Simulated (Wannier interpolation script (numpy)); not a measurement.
# TaRu: spin Hall effect against filling

TaRu in the tetragonal space group P4/mmm; a = 3.053 Å and c = 3.389 Å. The sum runs over 60 × 60 × 48 k-points of a Wannier model, built from a PBE run with spin–orbit coupling in Quantum ESPRESSO on 5 × 5 × 4 points, with Fermi occupations at 100 K. Here σ^z_xy means spin along z carried along x by a field along y, in units of (ħ/e) S/cm; papers that use ħ/2e print twice the number. Here x lies along a and z along c.

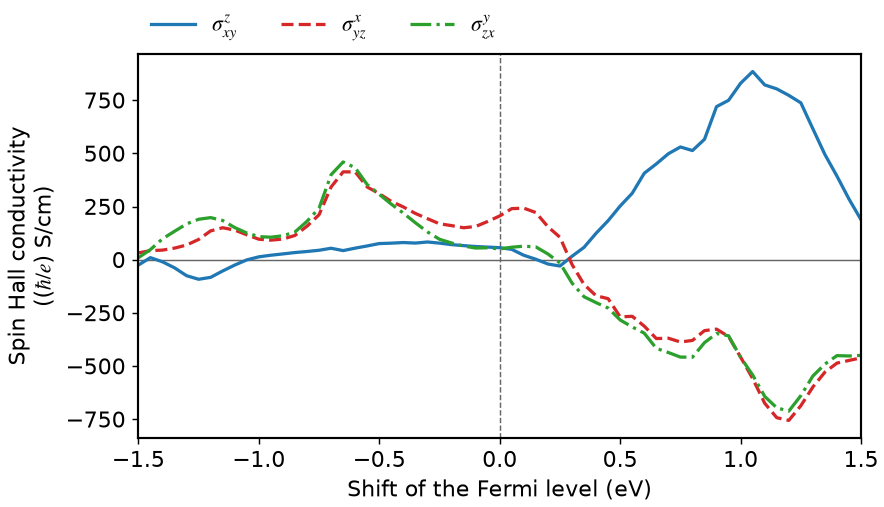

At the Fermi level the component σ^z_xy is 57 (ħ/e) S/cm. It is sensitive to the filling: within 0.1 eV to either side it ranges from 21 to 62 (ħ/e) S/cm. σ^z_xy lies farthest from zero at +1.05 eV, with 885 (ħ/e) S/cm. The unnamed code, with its own potentials, gives 31 (ħ/e) S/cm for the same cell (σ^z_xy), so the digits say more than the method can. Small kinks in the curve can come from the finite mesh. The other components shown are σ^x_yz = 206 and σ^y_zx = 51 (ħ/e) S/cm at the Fermi level, so the response depends on how spin and current lie to the crystal axes. Moving along the axis means filling or emptying the same bands, so it only hints at what an alloy would do. Only the intrinsic part is computed, which comes from the bands of the perfect crystal; scattering at impurities adds to it in experiment.

Wall times in the study that this comes from, which may hold more runs than are used here (PBE, spin-orbit, TaRu, 2 atoms, k-mesh 5×5×4, cutoff 966 eV), on shared hosts:

| program | run | hardware | wall time |
| --- | --- | --- | --- |
| Quantum ESPRESSO's pw.x | SCF | 2 MPI ranks of Arm Neoverse V1 | 30 s |
| Quantum ESPRESSO's pw.x | states at fixed density | 2 MPI ranks of Arm Neoverse V1 | 4.7 min |
| Wannier interpolation script | sums over meshes up to 60×60×48 | 2 threads of Arm Neoverse V1 | 67 s |

Each time is that of one step. Some steps read the files of earlier runs, which need not all be listed here.
